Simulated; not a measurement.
# SrCd2Sb2: a Cd atom hops into a vacancy

One Cd atom is taken out of a 2×2×1 supercell of SrCd2Sb2. How high is the barrier for its neighbour Cd2, 3.43 Å away, to move into the hole? The program relaxes both ends, then the band.

Method: DFT PBE, plane waves, PAW, scalar-relativistic, no spin polarisation.

### Step 1. The starting structure

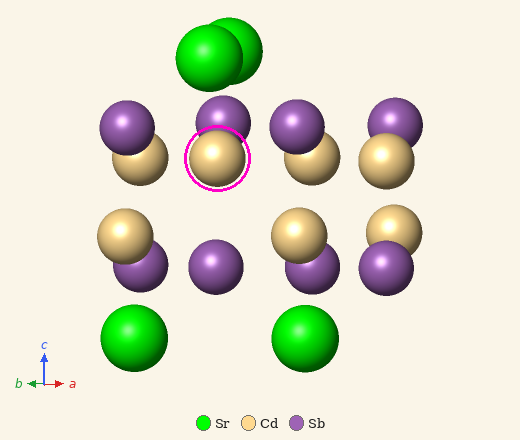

Start, viewed from a free direction; strontium green, cadmium orange, antimony purple. Each atom of the cell is drawn once, at one copy chosen for all pictures, so bonds across the cell's faces may be missing. Ringed: Cd2.

The empty site lies at (0.04, 5.47, 2.88) Å, and Cd2 starts at (0.03, 2.80, 5.03) Å. All atoms were shaken by about 0.02 Å to break the symmetry.

Its coordinates follow in the input file.

### Step 2. Relaxing the ends and the band

crystal.atoms is the first end and neb.final_atoms the second, which differs in Cd2 alone.

File input.yaml:

```yaml
crystal:
  lattice:
    - [4.75370326, 8.23365558, 0.0]
    - [-4.753706, 8.23365716, 0.0]
    - [0.0, 0.0, 7.89626]
  atoms:
    - { symbol: Sr, position: [0.00172404, 0.000852, -0.00354918] }
    - { symbol: Cd, position: [0.17344332, 0.16647181, 0.63710756] }
    - { symbol: Sb, position: [0.16693063, 0.16767707, 0.25621321] }
    - { symbol: Sb, position: [0.33419138, 0.33197343, 0.75520183] }
    - { symbol: Sr, position: [0.00162283, 0.49967457, 0.00281219] }
    - { symbol: Cd, position: [0.16610819, 0.66947241, 0.62963853] }
    - { symbol: Cd, position: [0.33823831, 0.83281747, 0.37035819] }
    - { symbol: Sb, position: [0.16813893, 0.66927404, 0.2535065] }
    - { symbol: Sb, position: [0.33090106, 0.83761165, 0.75235323] }
    - { symbol: Sr, position: [0.50082929, -0.00016478, 0.00221762] }
    - { symbol: Cd, position: [0.66863202, 0.16763969, 0.63184651] }
    - { symbol: Cd, position: [0.82705258, 0.33713729, 0.36688978] }
    - { symbol: Sb, position: [0.6682896, 0.16492119, 0.24712577] }
    - { symbol: Sb, position: [0.83431634, 0.33400734, 0.74788424] }
    - { symbol: Sr, position: [0.4982511, 0.50249533, 0.00011102] }
    - { symbol: Cd, position: [0.66470277, 0.66882825, 0.62896518] }
    - { symbol: Cd, position: [0.83216893, 0.83126584, 0.37108949] }
    - { symbol: Sb, position: [0.66449309, 0.66982896, 0.25309342] }
    - { symbol: Sb, position: [0.837358, 0.83048975, 0.74808814] }
kpoints:
  mp_grid: { grid: [2, 2, 2] }
magnetization:
  spin_polarized: false
scf:
  occupations: { method: gaussian, width: 0.1 }
hamiltonian:
  pseudopotentials: { kind: paw }
  xc: pbe
basis:
  ecutwfc: 420
neb:
  images: 3
  relax_end_points: true
  climbing: true
  f_tol: 0.1
  max_iterations: 40
  order_check: false
  final_atoms:
    - { symbol: Sr, position: [0.00172404, 0.000852, -0.00354918] }
    - { symbol: Cd, position: [0.33688202, 0.32746778, 0.36456971] }
    - { symbol: Sb, position: [0.16693063, 0.16767707, 0.25621321] }
    - { symbol: Sb, position: [0.33419138, 0.33197343, 0.75520183] }
    - { symbol: Sr, position: [0.00162283, 0.49967457, 0.00281219] }
    - { symbol: Cd, position: [0.16610819, 0.66947241, 0.62963853] }
    - { symbol: Cd, position: [0.33823831, 0.83281747, 0.37035819] }
    - { symbol: Sb, position: [0.16813893, 0.66927404, 0.2535065] }
    - { symbol: Sb, position: [0.33090106, 0.83761165, 0.75235323] }
    - { symbol: Sr, position: [0.50082929, -0.00016478, 0.00221762] }
    - { symbol: Cd, position: [0.66863202, 0.16763969, 0.63184651] }
    - { symbol: Cd, position: [0.82705258, 0.33713729, 0.36688978] }
    - { symbol: Sb, position: [0.6682896, 0.16492119, 0.24712577] }
    - { symbol: Sb, position: [0.83431634, 0.33400734, 0.74788424] }
    - { symbol: Sr, position: [0.4982511, 0.50249533, 0.00011102] }
    - { symbol: Cd, position: [0.66470277, 0.66882825, 0.62896518] }
    - { symbol: Cd, position: [0.83216893, 0.83126584, 0.37108949] }
    - { symbol: Sb, position: [0.66449309, 0.66982896, 0.25309342] }
    - { symbol: Sb, position: [0.837358, 0.83048975, 0.74808814] }
```

On the command line:

```bash
$ dft run input.yaml --threads 4 --pin off --max-ram 8192MiB --backend cpu --events-out ev --progress --plain --runs-dir out
```

Output, cut to the lines that bear on the results:

```text
Warning: neb: disabling space-group detection — the band's intermediate images generally break the endpoint symmetry, so no spatial operation reduces the k-mesh or symmetrises the density, except that a semilocal band can use its path's symmetry ahead of convergence; time reversal is [...]
Warning: RAYON_NUM_THREADS=4 ignored (pool sized by the plan → 4); use --threads N
[...]
Pseudopotentials: kind: paw
Pseudopotential: Sr, paw, valence charge 10, recommended cutoff 420 eV (normal), Sr.paw
Pseudopotential: Cd, paw, valence charge 20, recommended cutoff 420 eV (normal), Cd.paw
Pseudopotential: Sb, paw, valence charge 15, recommended cutoff 420 eV (normal), Sb.paw
Functional definition: PBE
[...]
parallel-image band execution: 3 concurrent image workers
NEB image 0
Crystal: 19 atoms, lattice volume = 618.125 Å³
Basis set: ecut = 420 eV, 12075 PW (Γ), exchange–correlation on 128×128×108 points (8 copies of the dense FFT grid, shifted against one another)
Bands: 180, of which v1, the nominal top of the filled ones, is band 150 counted from 1 (149 counted from 0)
Symmetry: 1 space group operations
k-points: 8
[...]
SCF iter   1: F=—  HF=-123842.512089 eV  |F-HF|=—  |Δ(HF+E_count)|=         —  Δρ=2.05e-3  dr2=1.57e-1  ethr=1.77e-3  ⟨swp⟩=9.1  Hψ=6255  notcnv=0  defer=36
[...]
NSCF: frozen V_eff on 8 k-points
NEB image 4
[...]
NSCF: frozen V_eff on 8 k-points
NEB end point (image 0): max|allowed force component| = 4.442e-1 eV/Å (the criterion of neb.relax_end_points is 2.000e-2)
NEB end point (image 4): max|allowed force component| = 4.671e-1 eV/Å (the criterion of neb.relax_end_points is 2.000e-2)
NEB image 0, for its relaxation
[...]
NEB image 0, for its relaxation
[...]
SCF iter   3: F=—  HF=-123842.664388 eV  |F-HF|=—  |Δ(HF+E_count)|=   1.72e-2  Δρ=6.30e-4  dr2=5.48e-3  ethr=2.12e-5  ⟨swp⟩=2.0  Hψ=2210  notcnv=0  defer=143
```

### Step 3. The output, continued

Output, continued, cut to the lines that bear on the results:

```text
SCF iter   4: F=—  HF=-123842.663567 eV  |F-HF|=—  |Δ(HF+E_count)|=   8.21e-4  Δρ=2.61e-4  dr2=8.07e-4  ethr=1.83e-6  ⟨swp⟩=2.0  Hψ=2064  notcnv=0  defer=143
[...]
NEB image 0, for its relaxation
[...]
NEB image 0, for its relaxation
[...]
NEB image 0
[...]
NSCF: frozen V_eff on 8 k-points
NEB end point (image 0): relaxed in 30 SCF iterations, 0.200912 eV lower, largest move of an atom 0.159 Å; not tested for a saddle point
NEB image 4, for its relaxation
[...]
NEB image 4, for its relaxation
[...]
NEB image 4, for its relaxation
[...]
NEB image 4, for its relaxation
[...]
NEB image 4
[...]
SCF iter   2: F=-123842.703089 eV  HF=-123842.703089 eV  |F-HF|=3.64e-9  |Δ(HF+E_count)|=   1.81e-5  Δρ=6.68e-7  dr2=5.06e-9  ethr=4.91e-12  ⟨swp⟩=4.0  Hψ=4407  notcnv=0
[...]
```

### Step 4. The log goes on

The log, continued, cut to the lines that bear on the results:

```text
NSCF: frozen V_eff on 8 k-points
NEB end point (image 4): relaxed in 30 SCF iterations, 0.220124 eV lower, largest move of an atom 0.202 Å; not tested for a saddle point
NEB image 1
SCF iter   1: F=—  HF=-123842.076229 eV  |F-HF|=—  |Δ(HF+E_count)|=         —  Δρ=1.82e-3  dr2=8.58e-2  ethr=1.77e-3  ⟨swp⟩=8.8  Hψ=6481  notcnv=0  defer=58
[...]
NEB image 2
[...]
NEB image 3
[...]
SCF iter  10: F=-123842.074657 eV  HF=-123842.074657 eV  |F-HF|=1.85e-8  |Δ(HF+E_count)|=   1.01e-8  Δρ=1.59e-6  dr2=2.72e-8  ethr=3.33e-11  ⟨swp⟩=4.9  Hψ=4444  notcnv=0
[...]
NEB iter   1: max|band force component| = 3.009e0 eV/Å  barrier→ = 1.2931 eV  barrier← = 1.2933 eV  Δτ_max = 0.2000 Å  (52 SCF iters)
[...]
NEB iter   3: max|band force component| = 2.038e-1 eV/Å  barrier→ = 0.4541 eV  barrier← = 0.4543 eV  CI = image 2  Δτ_max = 0.0367 Å  (24 SCF iters)
[...]
    - { symbol: Sb, position: [0.3233559433755302, 0.8518682641209194, 0.7436412078557577] }
    - { symbol: Sr, position: [0.5093370851090322, -0.008186589244693232, 0.0007525759115893871] }
    - { symbol: Cd, position: [0.6587680928400368, 0.1805697741055262, 0.6305654332162907] }
    - { symbol: Cd, position: [0.8421637696821898, 0.32074278866545186, 0.3709331996729877] }
    - { symbol: Sb, position: [0.649275731152757, 0.17777868974758218, 0.25789581131304795] }
    - { symbol: Sb, position: [0.8516711994948195, 0.32355230242084687, 0.7436478009431523] }
    - { symbol: Sr, position: [0.5082855094052777, 0.5084797442887207, -0.0005055253350048657] }
    - { symbol: Cd, position: [0.6619323614416321, 0.6621275327766827, 0.6407623689383746] }
    - { symbol: Cd, position: [0.8390357630818084, 0.8392313390240846, 0.36077268747358016] }
    - { symbol: Sb, position: [0.6663363006227832, 0.6665323976816258, 0.2626470169355731] }
    - { symbol: Sb, position: [0.8346329227833633, 0.834828535401881, 0.7389247905392299] }
```

It took 7.7 min on 4 threads of Arm Neoverse V1, shared host; peak memory 4 GiB.

### Step 5. What the band shows

Images 0 and 4 are the ends. Energies count from image 0; the path length is the program's own measure over all atoms.

```tsv
image	path (Å)	energy (eV)	Cd2 x y z (Å)	band force (eV/Å)
0	0.000	0.0000	0.00 2.89 4.92	-
1	0.831	0.2225	0.00 3.45 4.45	0.011
2*	1.663	0.4401	0.00 4.13 3.95	0.027
3	2.498	0.2202	0.00 4.80 3.45	0.011
4	3.334	-0.0002	0.00 5.37 2.99	-
```

The star marks the climbing image.

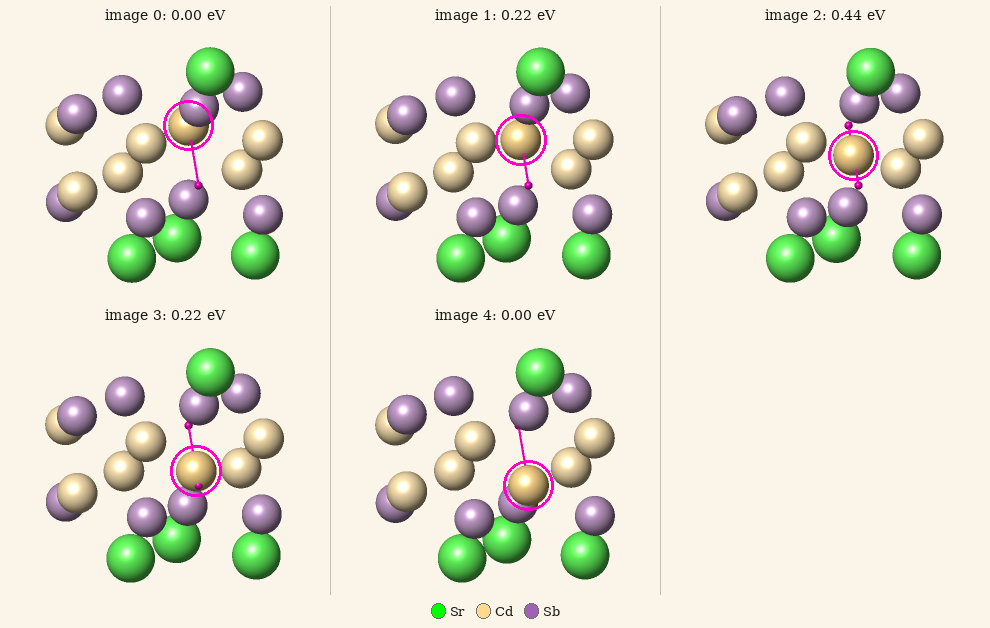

Snapshots along the band, viewed slightly off an axis. Ringed: Cd2. The magenta line is the track of the ringed atom over the whole band, with dots at its ends. Each atom of the cell is drawn once, at one copy chosen for all pictures, so bonds across the cell's faces may be missing; the others are paled.

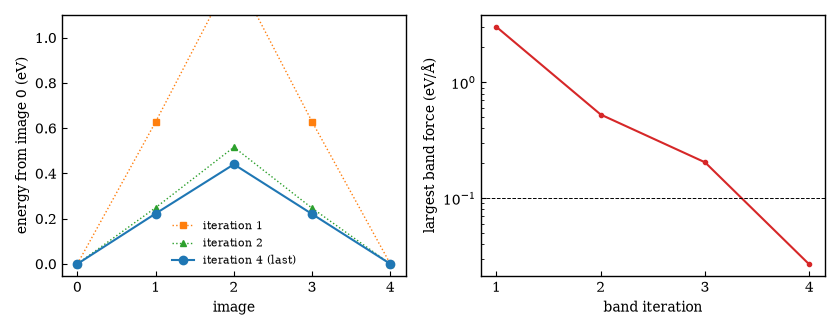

Left: energy of each image for early iterations and the last one (lines only join the points; early values far above the last band run off the scale). Right: the largest band force by iteration, with the threshold dashed.

The top of the band by iteration:

```tsv
iteration	highest image above image 0 (eV)	largest band force (eV/Å)
1	1.2931	3.009
2	0.5160	0.527
3	0.4541	0.204
4	0.4401	0.027
```

The band as a trajectory file:

```xyz
19
Lattice="4.754 8.234 0.000 -4.754 8.234 0.000 0.000 0.000 7.896" Properties=species:S:1:pos:R:3 pbc="T T T" image=0 dE=0.0000
Sr   -0.001    0.011    0.061
Cd   -0.001    2.887    4.918
Sb   -0.001    2.868    2.023
Sb   -0.001    5.501    6.062
Sr   -2.400    4.115    0.000
Cd   -2.265    6.808    4.918
Cd   -2.437    9.583    2.885
Sb   -2.281    6.816    2.023
Sb   -2.414    9.596    5.916
Sr    2.398    4.115    0.000
Cd    2.263    6.807    4.919
Cd    2.435    9.583    2.885
Sb    2.278    6.816    2.023
Sb    2.412    9.597    5.916
Sr   -0.001    8.271    0.000
Cd   -0.001   10.990    5.031
Cd   -0.001   13.802    2.886
Sb   -0.001   10.990    2.032
Sb   -0.001   13.776    5.916
19
Lattice="4.754 8.234 0.000 -4.754 8.234 0.000 0.000 0.000 7.896" Properties=species:S:1:pos:R:3 pbc="T T T" image=1 dE=0.2225
Sr   -0.001   -0.089    0.034
Cd   -0.001    3.452    4.454
Sb   -0.001    2.737    1.780
Sb   -0.001    5.602    6.165
Sr   -2.445    4.126    0.008
Cd   -2.278    6.886    4.959
Cd   -2.466    9.562    2.902
Sb   -2.256    6.805    2.039
Sb   -2.521    9.681    5.871
Sr    2.443    4.126    0.008
Cd    2.276    6.886    4.959
Cd    2.464    9.562    2.902
Sb    2.254    6.805    2.039
Sb    2.519    9.681    5.871
Sr   -0.001    8.353    0.000
Cd   -0.001   10.909    5.071
Cd   -0.001   13.799    2.873
Sb   -0.001   10.971    2.075
Sb   -0.001   13.747    5.866
19
Lattice="4.754 8.234 0.000 -4.754 8.234 0.000 0.000 0.000 7.896" Properties=species:S:1:pos:R:3 pbc="T T T" image=2 dE=0.4401
Sr   -0.001   -0.119    0.017
Cd   -0.001    4.127    3.954
Sb   -0.001    2.665    1.695
Sb   -0.001    5.589    6.214
Sr   -2.462    4.126    0.006
Cd   -2.275    6.911    4.979
Cd   -2.481    9.575    2.929
Sb   -2.243    6.810    2.036
Sb   -2.512    9.676    5.872
Sr    2.460    4.126    0.006
Cd    2.273    6.911    4.979
Cd    2.479    9.575    2.929
Sb    2.241    6.810    2.036
Sb    2.511    9.676    5.872
Sr   -0.001    8.372   -0.004
Cd   -0.001   10.902    5.060
Cd   -0.001   13.818    2.849
Sb   -0.001   10.974    2.074
Sb   -0.001   13.746    5.835
19
Lattice="4.754 8.234 0.000 -4.754 8.234 0.000 0.000 0.000 7.896" Properties=species:S:1:pos:R:3 pbc="T T T" image=3 dE=0.2202
Sr   -0.001   -0.100    0.013
Cd    0.000    4.805    3.451
Sb   -0.001    2.651    1.745
Sb   -0.001    5.515    6.128
Sr   -2.444    4.127    0.004
Cd   -2.290    6.924    5.007
Cd   -2.477    9.600    2.950
Sb   -2.235    6.805    2.037
Sb   -2.499    9.681    5.869
Sr    2.443    4.127    0.004
Cd    2.289    6.924    5.007
Cd    2.476    9.600    2.950
Sb    2.233    6.805    2.037
Sb    2.498    9.681    5.869
Sr   -0.001    8.341   -0.021
Cd   -0.001   10.921    5.035
Cd   -0.001   13.811    2.838
Sb   -0.001   10.973    2.043
Sb   -0.001   13.749    5.834
19
Lattice="4.754 8.234 0.000 -4.754 8.234 0.000 0.000 0.000 7.896" Properties=species:S:1:pos:R:3 pbc="T T T" image=4 dE=-0.0002
Sr   -0.001   -0.008    0.008
Cd    0.000    5.371    2.987
Sb   -0.001    2.752    1.861
Sb   -0.001    5.400    5.885
Sr   -2.391    4.132    0.008
Cd   -2.323    6.900    5.019
Cd   -2.486    9.676    2.988
Sb   -2.345    6.888    1.990
Sb   -2.461    9.662    5.885
Sr    2.389    4.132    0.008
Cd    2.322    6.900    5.020
Cd    2.485    9.676    2.988
Sb    2.344    6.888    1.990
Sb    2.460    9.662    5.885
Sr   -0.001    8.241   -0.040
Cd   -0.001   10.923    5.019
Cd    0.000   13.730    2.887
Sb   -0.001   10.948    1.990
Sb   -0.001   13.730    5.884
```

### Step 6. Summary of results

```
                    quantity                                                                   value
      relaxation of the ends  0.201 eV lower, moves up to 0.16 Å; 0.220 eV lower, moves up to 0.20 Å
            barrier forwards                                                                 0.44 eV
           barrier backwards                                                                 0.44 eV
second end relative to first                                                                0.000 eV
               highest image                                                   2 of 0 to 4, climbing
             band iterations                                                                       4
```

**Reading.** Along this path the system climbs 0.44 eV from the first end (17 kT at 300 K); with a typical attempt rate of 10^13 per second that is roughly 10^6 events a second. Both ends agree in energy to 1 meV. The input switches the test of curvatures off, so the top was not shown to be a first-order saddle. The top still moved by 14 meV in the last iteration, which bounds the digits to trust. The cell of 19 atoms is small, so the barrier is not converged with size.
